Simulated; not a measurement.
**BeH2F4: one candidate of a structure search**

The task: take a trial cell of BeH2F4 to zero force and stress.

Method: DFT PBE, scalar-relativistic, plane waves, PAW.

2 further runs of the same task are left out: 1 that didn't finish, 1 set aside as unsound or not needed.

## (1) The starting structure

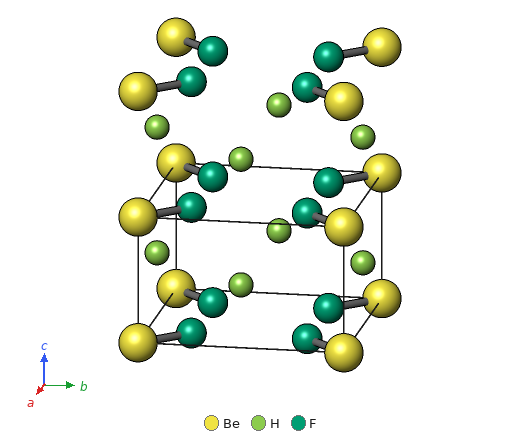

The starting structure, seen slightly off an axis (beryllium yellow, hydrogen green, fluorine teal). 1×1×2 cells are drawn. Atoms on the faces are drawn again on the opposite ones.

As a file:

```xyz
7
Lattice="4.9979 0.0000 0.0000 0.0000 4.9979 0.0000 0.0000 0.0000 3.1105" Properties=species:S:1:pos:R:3 pbc="T T T"
Be    0.0000    0.0000    0.0000
H     0.0000    2.4990    1.5553
H     2.4990    0.0000    1.5553
F     1.0928    1.0928    0.0000
F     3.9051    3.9051    0.0000
F     1.0928    3.9051    0.0000
F     3.9051    1.0928    0.0000
```

A structure generator made this guess: species swapped into a database cell of Cs2PdCl4 (P4/mmm, No. 123), with H on the Cs sites, Be on the Pd sites and F on the Cl sites. Its size is a rough estimate.

## (2) The guess as it stands, on a coarse mesh

Input file input.yaml:

```yaml
crystal:
  lattice:
    - [4.99791531, 0.0, 0.0]
    - [0.0, 4.99791531, 0.0]
    - [0.0, 0.0, 3.11053589]
  atoms:
    - { symbol: Be, position: [0.0, 0.0, 0.0] }
    - { symbol: H, position: [0.0, 0.5, 0.5] }
    - { symbol: H, position: [0.5, 0.0, 0.5] }
    - { symbol: F, position: [0.21865666, 0.21865666, 0.0] }
    - { symbol: F, position: [0.78134334, 0.78134334, 0.0] }
    - { symbol: F, position: [0.21865666, 0.78134334, 0.0] }
    - { symbol: F, position: [0.78134334, 0.21865666, 0.0] }
basis:
  ecutwfc: 420
kpoints:
  mp_grid: { grid: [4, 4, 6] }
hamiltonian:
  xc: pbe
scf:
  occupations: { method: gaussian, width: 0.1 }
  lower_state_search: "off"
output:
  forces: true
  stress: true
  eigenvalues: true
```

Command:

```sh
> dft run input.yaml --threads 1 --pin off --max-ram 2048MiB --backend cpu --events-out ev --progress --plain --runs-dir out
```

The log of the run, shortened:

```text
Warning: RAYON_NUM_THREADS=1 ignored (pool sized by the plan → 1); use --threads N
[...]
Pseudopotentials: kind: paw
Pseudopotential: Be, paw, valence charge 2, recommended cutoff 420 eV (normal), Be.paw
Pseudopotential: H, paw, valence charge 1, recommended cutoff 420 eV (normal), H.paw
Pseudopotential: F, paw, valence charge 7, recommended cutoff 420 eV (normal), F.paw
Functional definition: PBE
[...]
Crystal: 7 atoms, lattice volume = 77.699 Å³
Basis set: ecut = 420 eV, 1527 PW (Γ), exchange–correlation on 72×72×48 points (8 copies of the dense FFT grid, shifted against one another)
Bands: 23, of which v1, the nominal top of the filled ones, is band 16 counted from 1 (15 counted from 0)
Symmetry: 16 space group operations
[...]
E sigma→0 (E₀):  -3351.807328 eV
Entropy (-TS):   -0.005346 eV (-0.764 meV/atom)
Fermi energy:    -1.203996 eV
[...]
--- Forces (eV/Å), atoms counted from 1 ---
  atom   1  Be    -0.00000000     0.00000000     0.00000000
  atom   2  H      0.00000000    -0.00000000     0.00000000
  atom   3  H      0.00000000     0.00000000     0.00000000
  atom   4  F      1.31734591     1.31734591     0.00000000
  atom   5  F     -1.31734591    -1.31734591     0.00000000
  atom   6  F      1.31734591    -1.31734591     0.00000000
  atom   7  F     -1.31734591     1.31734591     0.00000000
[...]
--- Stress (GPa, compression-positive) ---
        6.363489       0.000000       0.000000
        0.000000       6.363489       0.000000
        0.000000       0.000000     -14.805264
  P = ⅓ Tr σ = -0.6928 GPa (-6.928 kbar)
--- Band table (eV; the first three rows and the last of 24) ---
[... band rows left out ...]
[...]
```

Run time: 5.9 s. Hardware: 1 thread of Arm Neoverse N1, shared host; peak memory 0.32 GiB.

Read-out: pressure -0.7 GPa, largest force 1.86 eV/Å, gap on this mesh none (metal). A cheap, loose relaxation comes first.

## (3) Coarse relaxation

Edit input.yaml of step 2 so:

```diff
@@ -26 +26,6 @@
   eigenvalues: true
+relax:
+  adjacent_minimum: "off"
+  f_tol: 0.04
+  max_steps: 70
+  cell: { stress_tol: 0.4 }
```

Command:

```sh
> dft run input.yaml --threads 1 --pin off --max-ram 2048MiB --backend cpu --events-out ev --progress --plain --runs-dir out
```

The log of the run:

```text
Warning: RAYON_NUM_THREADS=1 ignored (pool sized by the plan → 1); use --threads N
Engine: dft, aarch64-unknown-linux-gnu
[... 5 set-up lines as earlier in the session ...]
  parameter kappa = 0.804
  parameter beta = 0.06672455060314922
  exchange = pbe_x(kappa = kappa, mu = beta*pi^2/3)
  correlation = pbe_c(beta = beta)
Crystal: 7 atoms, lattice volume = 77.699 Å³
Basis set: ecut = 420 eV, 1527 PW (Γ), exchange–correlation on 72×72×48 points (8 copies of the dense FFT grid, shifted against one another)
Bands: 23, of which v1, the nominal top of the filled ones, is band 16 counted from 1 (15 counted from 0)
[... 1 set-up line as earlier in the session ...]
Space group: P4/mmm (ITA 123), of the structure as read, at distance tolerance 4.3e-5 Å
k-points: 24 of 96
Non-local potential: Be, projectors of the file, l = 0: 2, l = 1: 2, l = 2: 1
Non-local potential: H, projectors of the file, l = 0: 2, l = 1: 1
Non-local potential: F, projectors of the file, l = 0: 2, l = 1: 2, l = 2: 1
PAW form: soft (Blöchl's): semilocal exchange-correlation on the pseudo side does not see the compensation charge
PAW one-centre angular grid: Be, 110 points (default); XC on 64 Gauss nodes
PAW one-centre angular grid: H, 110 points (default); XC on 64 Gauss nodes
PAW one-centre angular grid: F, 110 points (default); XC on 64 Gauss nodes
Initial density: superposition of atomic densities (neutral atoms: chi_scale 0, normalization atom), corrected by the library's trained network
Initial wavefunctions: pseudopotential atomic-orbital guess
Functional: x = pbe(κ = 0.804, μ = 0.2195149727645171), c = pbe(β = 0.06672455060314922)
SCF iter   1: F=—  HF=-3351.912730 eV  |F-HF|=—  |Δ(HF+E_count)|=         —  Δρ=2.85e-2  dr2=5.18e-1  ethr=1.77e-3  ⟨swp⟩=5.6  Hψ=2635  notcnv=0  defer=11
preconditioner: auto → none  [insulator: Δε(μ)=0.552 eV  Ē_g=16.259 eV  σ=0.100 eV  W_gap=0.79  n_scr=10 (ndim 8)  ℏωp=23.8 eV  f_vac=0.111  D(μ)=0.50/eV (n_scr^D=0)  ε∞_Penn≈3.1]
SCF iter   2: F=—  HF=-3351.905264 eV  |F-HF|=—  |Δ(HF+E_count)|=   7.47e-3  Δρ=3.01e-2  dr2=5.85e-1  ethr=1.62e-3  ⟨swp⟩=2.1  Hψ=1094  notcnv=0  defer=61
preconditioner: auto → LDOS  [metal: Δε(μ)=0.077 eV  Ē_g=15.768 eV  σ=0.100 eV  W_gap=0.40  n_scr=10 (ndim 8)  ℏωp=23.8 eV  f_vac=0.116  D(μ)=2.45/eV (n_scr^D=18)  β→1.0]
SCF iter   3: F=—  HF=-3351.813495 eV  |F-HF|=—  |Δ(HF+E_count)|=   9.18e-2  Δρ=6.31e-3  dr2=2.15e-2  ethr=1.62e-3  ⟨swp⟩=2.8  Hψ=892  notcnv=0  defer=61
SCF iter   4: F=—  HF=-3351.811266 eV  |F-HF|=—  |Δ(HF+E_count)|=   2.23e-3  Δρ=1.49e-3  dr2=1.92e-3  ethr=6.72e-5  ⟨swp⟩=1.0  Hψ=619  notcnv=0  defer=60
SCF iter   5: F=—  HF=-3351.810834 eV  |F-HF|=—  |Δ(HF+E_count)|=   4.32e-4  Δρ=7.85e-4  dr2=4.40e-4  ethr=6.01e-6  ⟨swp⟩=2.2  Hψ=623  notcnv=0  defer=60
SCF iter   6: F=—  HF=-3351.810788 eV  |F-HF|=—  |Δ(HF+E_count)|=   4.64e-5  Δρ=3.65e-4  dr2=9.13e-5  ethr=1.37e-6  ⟨swp⟩=2.0  Hψ=761  notcnv=0  defer=60
SCF iter   7: F=—  HF=-3351.810004 eV  |F-HF|=—  |Δ(HF+E_count)|=   7.84e-4  Δρ=1.60e-4  dr2=1.77e-5  ethr=2.85e-7  ⟨swp⟩=1.0  Hψ=518  notcnv=0  defer=60
SCF iter   8: F=—  HF=-3351.810001 eV  |F-HF|=—  |Δ(HF+E_count)|=   2.66e-6  Δρ=3.68e-5  dr2=9.29e-7  ethr=5.54e-8  ⟨swp⟩=1.0  Hψ=492  notcnv=0  defer=60
SCF iter   9: F=-3351.810001 eV  HF=-3351.810001 eV  |F-HF|=6.08e-9  |Δ(HF+E_count)|=   1.44e-7  Δρ=3.96e-6  dr2=1.08e-8  ethr=3.13e-10  ⟨swp⟩=8.2  Hψ=2362  notcnv=0
SCF 1 converged in 9 iterations: F = -3351.810001 eV  dr2 = 1.08e-8
relax step   1: F+E_penalty+E_count = -3351.81000116 eV  Δ(F+E_penalty+E_count) = +0.000e0 eV  max|allowed force component| = 1.317e0 eV/Å  Δτ_max = 0.0000 Å  P = -0.693 GPa  Ω = 77.699 Å³  (9 SCF iters, dr2 threshold 1.00e-7 eV, accepted)
Crystal: 7 atoms, lattice volume = 72.521 Å³
Basis set: ecut = 420 eV, 1413 PW (Γ), exchange–correlation on 72×72×48 points (8 copies of the dense FFT grid, shifted against one another)
Initial density: handed on by an earlier stage of this run
Initial wavefunctions: those handed on with the density
iter 1 solved again at ethr=8.12e-5 eV; its pass at ethr=3.10e-3 eV (dr2=2.60e-2 eV) is discarded
SCF iter   1: F=—  HF=-3352.386224 eV  |F-HF|=—  |Δ(HF+E_count)|=         —  Δρ=7.23e-3  dr2=2.56e-2  ethr=8.12e-5  ⟨swp⟩=1.6  Hψ=2969  notcnv=0
preconditioner: auto → none  [insulator: Δε(μ)=0.465 eV  Ē_g=16.357 eV  σ=0.100 eV  W_gap=0.73  n_scr=10 (ndim 8)  ℏωp=24.7 eV  f_vac=0.097  D(μ)=0.45/eV (n_scr^D=0)  ε∞_Penn≈3.3]
SCF iter   2: F=—  HF=-3352.384957 eV  |F-HF|=—  |Δ(HF+E_count)|=   1.27e-3  Δρ=5.42e-3  dr2=1.05e-2  ethr=7.99e-5  ⟨swp⟩=2.0  Hψ=913  notcnv=0
SCF iter   3: F=—  HF=-3352.382921 eV  |F-HF|=—  |Δ(HF+E_count)|=   2.04e-3  Δρ=1.96e-3  dr2=9.58e-4  ethr=3.30e-5  ⟨swp⟩=2.6  Hψ=949  notcnv=0
SCF iter   4: F=—  HF=-3352.383266 eV  |F-HF|=—  |Δ(HF+E_count)|=   3.45e-4  Δρ=4.14e-4  dr2=3.48e-5  ethr=2.99e-6  ⟨swp⟩=2.2  Hψ=656  notcnv=0
SCF iter   5: F=—  HF=-3352.382545 eV  |F-HF|=—  |Δ(HF+E_count)|=   7.20e-4  Δρ=7.57e-5  dr2=1.63e-6  ethr=1.09e-7  ⟨swp⟩=2.2  Hψ=876  notcnv=0
SCF iter   6: F=-3352.382550 eV  HF=-3352.382550 eV  |F-HF|=9.78e-8  |Δ(HF+E_count)|=   4.35e-6  Δρ=1.05e-5  dr2=4.62e-8  ethr=2.19e-9  ⟨swp⟩=6.1  Hψ=2472  notcnv=0
SCF 2 converged in 6 iterations: F = -3352.382550 eV  dr2 = 4.62e-8
relax step   2: F+E_penalty+E_count = -3352.38254987 eV  Δ(F+E_penalty+E_count) = -5.725e-1 eV  max|allowed force component| = 6.888e-1 eV/Å  Δτ_max = 0.0464 Å  P = -2.978 GPa  Ω = 72.521 Å³  energy of the carried Pulay correction = +1.976e-2 eV  (6 SCF iters, dr2 threshold 7.00e-7 eV, accepted)
Crystal: 7 atoms, lattice volume = 67.822 Å³
Basis set: ecut = 420 eV, 1325 PW (Γ), exchange–correlation on 72×72×48 points (8 copies of the dense FFT grid, shifted against one another)
iter 1 solved again at ethr=5.00e-5 eV; its pass at ethr=3.10e-3 eV (dr2=1.60e-2 eV) is discarded
SCF iter   1: F=—  HF=-3352.758781 eV  |F-HF|=—  |Δ(HF+E_count)|=         —  Δρ=6.41e-3  dr2=1.53e-2  ethr=5.00e-5  ⟨swp⟩=2.7  Hψ=3266  notcnv=0
preconditioner: auto → none  [insulator: Δε(μ)=0.708 eV  Ē_g=16.659 eV  σ=0.100 eV  W_gap=0.67  n_scr=10 (ndim 8)  ℏωp=25.5 eV  f_vac=0.084  D(μ)=0.43/eV (n_scr^D=0)  ε∞_Penn≈3.3]
SCF iter   2: F=—  HF=-3352.758316 eV  |F-HF|=—  |Δ(HF+E_count)|=   4.65e-4  Δρ=4.31e-3  dr2=5.28e-3  ethr=4.78e-5  ⟨swp⟩=2.0  Hψ=854  notcnv=0
SCF iter   3: F=—  HF=-3352.757435 eV  |F-HF|=—  |Δ(HF+E_count)|=   8.82e-4  Δρ=1.74e-3  dr2=5.96e-4  ethr=1.65e-5  ⟨swp⟩=2.1  Hψ=827  notcnv=0
SCF iter   4: F=—  HF=-3352.757168 eV  |F-HF|=—  |Δ(HF+E_count)|=   2.67e-4  Δρ=3.56e-4  dr2=2.36e-5  ethr=1.86e-6  ⟨swp⟩=2.5  Hψ=761  notcnv=0
SCF iter   5: F=—  HF=-3352.757206 eV  |F-HF|=—  |Δ(HF+E_count)|=   3.83e-5  Δρ=4.69e-5  dr2=8.89e-7  ethr=7.36e-8  ⟨swp⟩=2.2  Hψ=842  notcnv=0
SCF iter   6: F=-3352.757207 eV  HF=-3352.757207 eV  |F-HF|=5.89e-8  |Δ(HF+E_count)|=   1.40e-6  Δρ=8.85e-6  dr2=2.70e-8  ethr=2.19e-9  ⟨swp⟩=6.0  Hψ=2494  notcnv=0
SCF 3 converged in 6 iterations: F = -3352.757207 eV  dr2 = 2.70e-8
relax step   3: F+E_penalty+E_count = -3352.75720732 eV  Δ(F+E_penalty+E_count) = -3.747e-1 eV  max|allowed force component| = 2.078e-1 eV/Å  Δτ_max = 0.0377 Å  P = -4.397 GPa  Ω = 67.822 Å³  energy of the carried Pulay correction = +3.892e-2 eV  (6 SCF iters, dr2 threshold 7.00e-7 eV, accepted)
[... 11 lines left out ...]
relax step   4: F+E_penalty+E_count = -3352.98557665 eV  Δ(F+E_penalty+E_count) = -2.284e-1 eV  max|allowed force component| = 1.674e-3 eV/Å  Δτ_max = 0.0270 Å  P = -3.158 GPa  Ω = 62.559 Å³  energy of the carried Pulay correction = +6.191e-2 eV  (6 SCF iters, dr2 threshold 7.00e-7 eV, accepted)
[... 11 lines left out ...]
relax step   5: F+E_penalty+E_count = -3353.04524039 eV  Δ(F+E_penalty+E_count) = -5.966e-2 eV  max|allowed force component| = 1.389e-1 eV/Å  Δτ_max = 0.0326 Å  P = +0.906 GPa  Ω = 57.124 Å³  energy of the carried Pulay correction = +8.754e-2 eV  (6 SCF iters, dr2 threshold 7.00e-7 eV, accepted)
[... 10 lines left out ...]
relax step   6: F+E_penalty+E_count = -3353.04915572 eV  Δ(F+E_penalty+E_count) = -3.915e-3 eV  max|allowed force component| = 3.402e-3 eV/Å  Δτ_max = 0.0155 Å  P = +0.046 GPa  Ω = 58.628 Å³  energy of the carried Pulay correction = +8.024e-2 eV  (5 SCF iters, dr2 threshold 7.00e-7 eV, accepted)
[... 11 lines left out ...]
relax step   7: F+E_penalty+E_count = -3353.02824591 eV  Δ(F+E_penalty+E_count) = +2.091e-2 eV  max|allowed force component| = 1.191e-3 eV/Å  Δτ_max = 0.0000 Å  P = -0.692 GPa  Ω = 58.628 Å³  stress off target by 7.18e-1 GPa  SCF on the basis re-selected at this cell (its energy is not comparable with the rows above)  (6 SCF iters)
[... 10 lines left out ...]
relax step   8: F+E_penalty+E_count = -3353.03307808 eV  Δ(F+E_penalty+E_count) = -4.832e-3 eV  max|allowed force component| = 2.242e-4 eV/Å  Δτ_max = 0.0037 Å  P = +0.074 GPa  Ω = 57.977 Å³  energy of the carried Pulay correction = +3.550e-3 eV  (4 SCF iters, dr2 threshold 7.00e-7 eV, accepted)
iter 1 solved again at ethr=4.76e-7 eV; its pass at ethr=3.10e-3 eV (dr2=1.52e-4 eV) is discarded
SCF iter   1: F=—  HF=-3353.031899 eV  |F-HF|=—  |Δ(HF+E_count)|=         —  Δρ=1.36e-4  dr2=1.90e-6  ethr=4.76e-7  ⟨swp⟩=2.6  Hψ=3972  notcnv=0
preconditioner: auto → none  [insulator: Δε(μ)=0.900 eV  Ē_g=17.571 eV  σ=0.100 eV  W_gap=0.59  n_scr=10 (ndim 8)  ℏωp=27.6 eV  f_vac=0.063  D(μ)=0.39/eV (n_scr^D=0)  ε∞_Penn≈3.5]
SCF iter   2: F=—  HF=-3353.030124 eV  |F-HF|=—  |Δ(HF+E_count)|=   1.77e-3  Δρ=6.53e-5  dr2=4.13e-7  ethr=5.95e-9  ⟨swp⟩=2.0  Hψ=937  notcnv=0
SCF iter   3: F=—  HF=-3353.030125 eV  |F-HF|=—  |Δ(HF+E_count)|=   4.52e-7  Δρ=2.25e-5  dr2=2.07e-7  ethr=1.29e-9  ⟨swp⟩=2.0  Hψ=937  notcnv=0
SCF iter   4: F=—  HF=-3353.030125 eV  |F-HF|=—  |Δ(HF+E_count)|=   3.71e-8  Δρ=4.23e-6  dr2=5.05e-9  ethr=6.46e-10  ⟨swp⟩=2.3  Hψ=834  notcnv=0
SCF iter   5: F=-3353.030125 eV  HF=-3353.030125 eV  |F-HF|=9.96e-10  |Δ(HF+E_count)|=   3.58e-9  Δρ=1.14e-6  dr2=2.63e-10  ethr=1.40e-11  ⟨swp⟩=4.5  Hψ=1748  notcnv=0
SCF 9 converged in 5 iterations: F = -3353.030125 eV  dr2 = 2.63e-10
relax step   9: F+E_penalty+E_count = -3353.03012471 eV  Δ(F+E_penalty+E_count) = +2.953e-3 eV  max|allowed force component| = 4.015e-4 eV/Å  Δτ_max = 0.0000 Å  P = -0.027 GPa  Ω = 57.977 Å³  stress off target by 3.12e-2 GPa  SCF on the basis re-selected at this cell (its energy is not comparable with the rows above)  (5 SCF iters)
basis re-selected at this cell: Δ(F+E_penalty+E_count) = +2.953e-3 eV, ΔP = -0.101 GPa vs the last step (what re-selecting the basis moved, of the pressure what is left beyond the Pulay correction that the steps carried, after the strain that the cell walked since its last selection, with what the two solves' SCF thresholds leave and, on support functions, any second-order correction that the steps lacked; it is no measure of the basis error at this ecutwfc). This SCF's stress stands 3.12e-2 GPa from its target on what of the cell is left free (relax.cell.stress_tol is 4.00e-1 GPa) and its largest allowed force component is 4.02e-4 eV/Å (relax.f_tol is 4.00e-2 eV/Å): within both
SCF converged after 5 iterations
Free energy (F): -3353.030125 eV
Harris-Foulkes:  -3353.030125 eV  (|F-HF|=9.96e-10)
Internal energy: -3353.028182 eV  (E = F + TS)
E sigma→0 (E₀):  -3353.029153 eV
Entropy (-TS):   -0.001942 eV (-0.277 meV/atom)
Fermi energy:    0.887687 eV
--- Per-component energies (eV) ---
  E_band       = -203.000081
  E_kinetic    = 860.137125
  E_local      = -2445.077808  (includes V_loc(G=0)·N_el)
  E_nonlocal   = 299.984345
  E_hartree    = 896.239058
  E_xc         = -351.095521
  E_vxc        = -445.722123  (∫ρ·V_xc dr)
  E_paw        = -860.978993  (= ΣΔE_a)
  E_vpaw       = -264.806967  (= ΣTr[D̂ρ^β])
  E_aug_tail   = 0.007297  (compensation charges beyond the density's cutoff)
  E_ewald      = -1752.243686
  E_smearing   = -0.001942  (= −TS)
  E_closure    = -0.000000  (closes the sum)
  Σ components = -3353.030125   (vs F -3353.030125, Δ=0.00e0)
--- Forces (eV/Å), atoms counted from 1 ---
  atom   1  Be     0.00000000     0.00000000     0.00000000
  atom   2  H     -0.00000000     0.00000000     0.00000000
  atom   3  H      0.00000000     0.00000000     0.00000000
  atom   4  F     -0.00040153    -0.00040153     0.00000000
  atom   5  F      0.00040153     0.00040153     0.00000000
  atom   6  F     -0.00040153     0.00040153     0.00000000
  atom   7  F      0.00040153    -0.00040153     0.00000000
  max |Σ_I F_I| component: 1.30e-18 eV/Å
--- Stress (GPa, compression-positive) ---
       -0.024494       0.000000       0.000000
        0.000000      -0.024494       0.000000
        0.000000       0.000000      -0.031162
  P = ⅓ Tr σ = -0.0267 GPa (-0.267 kbar)
--- Band table (eV; the first three rows and the last of 24) ---
  k-point 0: bands = ["-21.3242", "-20.3981", "-20.3981", "-19.4282", "-5.2269", "-4.4174", "-3.4676", "-3.4676", "-0.6972", "-0.1257", "-0.1257", "-0.0044", "-0.0044", "0.1455", "0.4433", "0.6858", "0.8186", "4.5446", "9.1498", "13.6048", "13.6048", "14.9673", "16.3161"]
  k-point 1: bands = ["-21.1822", "-20.2925", "-20.2925", "-19.3427", "-4.8382", "-4.2080", "-3.3266", "-3.3266", "-2.3220", "-0.6763", "-0.6763", "-0.0558", "-0.0558", "-0.0468", "0.1953", "0.7317", "2.1465", "4.0128", "8.7212", "14.2556", "14.4476", "14.4476", "17.8527"]
  k-point 2: bands = ["-20.8804", "-20.0724", "-20.0724", "-19.1655", "-4.2190", "-3.8550", "-3.6996", "-3.0285", "-3.0285", "-1.8701", "-1.8701", "-0.9444", "0.0787", "0.0787", "0.2801", "0.8248", "2.6743", "3.6207", "7.5273", "14.9496", "16.0553", "16.0553", "16.3188"]
  k-point 23: bands = ["-20.3361", "-20.0159", "-20.0159", "-19.4621", "-3.6136", "-3.2332", "-3.2332", "-2.2944", "-2.2447", "-2.2447", "-2.0552", "-1.5500", "-1.0609", "-1.0609", "-1.0162", "-0.2550", "3.4496", "3.4496", "7.2556", "15.4168", "16.7916", "16.7916", "18.2869"]
--- Relaxed structure (7 steps of the walk, 7 accepted, 2 SCFs on fresh bases) ---
  F+E_penalty+E_count = -3353.03012471 eV   max|allowed force component| = 4.015e-4 eV/Å   (the final SCF, on the basis selected at the relaxed cell)
  cell:  # Å, volume = 57.9771 Å³
    - [4.760091829292109, -7.89513854231068e-34, 0.0]
    - [-7.89513854231068e-34, 4.760091829292109, 0.0]
    - [0.0, 0.0, 2.55873630227747]
  atoms:
    - { symbol: Be, position: [5.950104170738936e-19, -9.916840284564895e-20, 0.0] }
    - { symbol: H, position: [5.950104170738947e-19, 0.5, 0.5] }
    - { symbol: H, position: [0.5, -9.916840284564877e-20, 0.5] }
    - { symbol: F, position: [0.2373066323885019, 0.2373066323885019, 0.0] }
    - { symbol: F, position: [0.7626933676114983, 0.7626933676114983, 0.0] }
    - { symbol: F, position: [0.23730663238850191, 0.7626933676114983, 0.0] }
    - { symbol: F, position: [0.7626933676114983, 0.23730663238850191, 0.0] }
```

Run time: 46 s. Hardware: 1 thread of Arm Neoverse N1, shared host; peak memory 0.34 GiB.

Relaxation path:

```csv
step,E - E(step 1) (eV/cell),largest force component (eV/Å),pressure (GPa),volume (Å³)
1,0.0000,1.3173,-0.69,77.70
2,-0.5725,0.6888,-2.98,72.52
3,-0.9472,0.2078,-4.40,67.82
4,-1.1756,0.0017,-3.16,62.56
5,-1.2352,0.1389,0.91,57.12
6,-1.2392,0.0034,0.05,58.63
7,-1.2182,0.0012,-0.69,58.63
8,-1.2231,0.0002,0.07,57.98
9,-1.2201,0.0004,-0.03,57.98
```

Step 1 is the start. Steps 7, 9 each repeat the geometry before them on a plane-wave basis chosen anew, so the energy can jump there without any move.

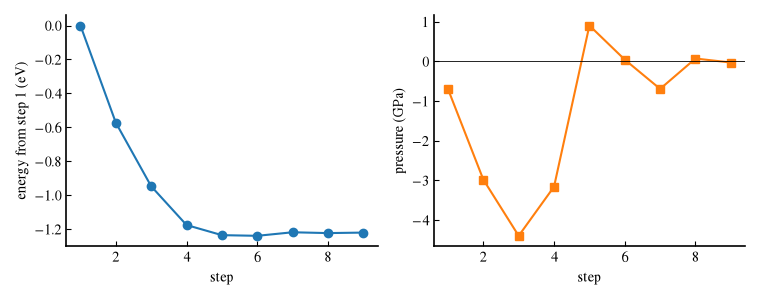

Energy and pressure along the relaxation.

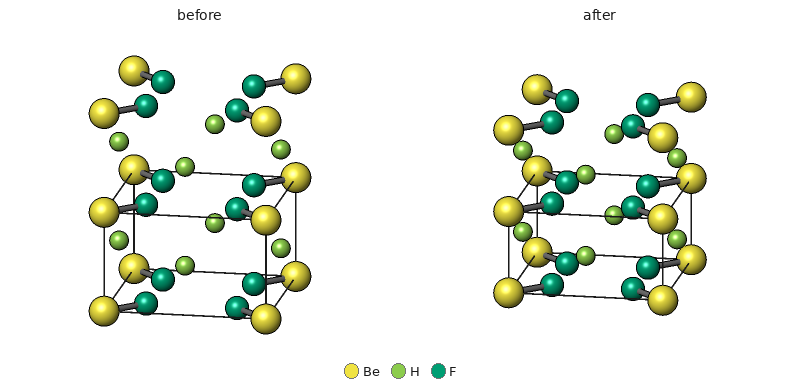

The structure before (left) and after (right) the relaxation, drawn at the same scale.

|  | before | after | change |
| --- | --- | --- | --- |
| a (Å) | 4.998 | 4.760 | -4.8 % |
| b (Å) | 4.998 | 4.760 | -4.8 % |
| c (Å) | 3.111 | 2.559 | -17.7 % |
| volume (Å³/atom) | 11.10 | 8.28 | -25.4 % |
| shortest distance (Å) | 1.545 | 1.597 | +3.4 % |
| space group (0.01 Å) | P4/mmm | P4/mmm | same |

The run keeps the 16 symmetry operations of the start, so it could not have lowered the symmetry.

(Part 1 of 4 ends here.)
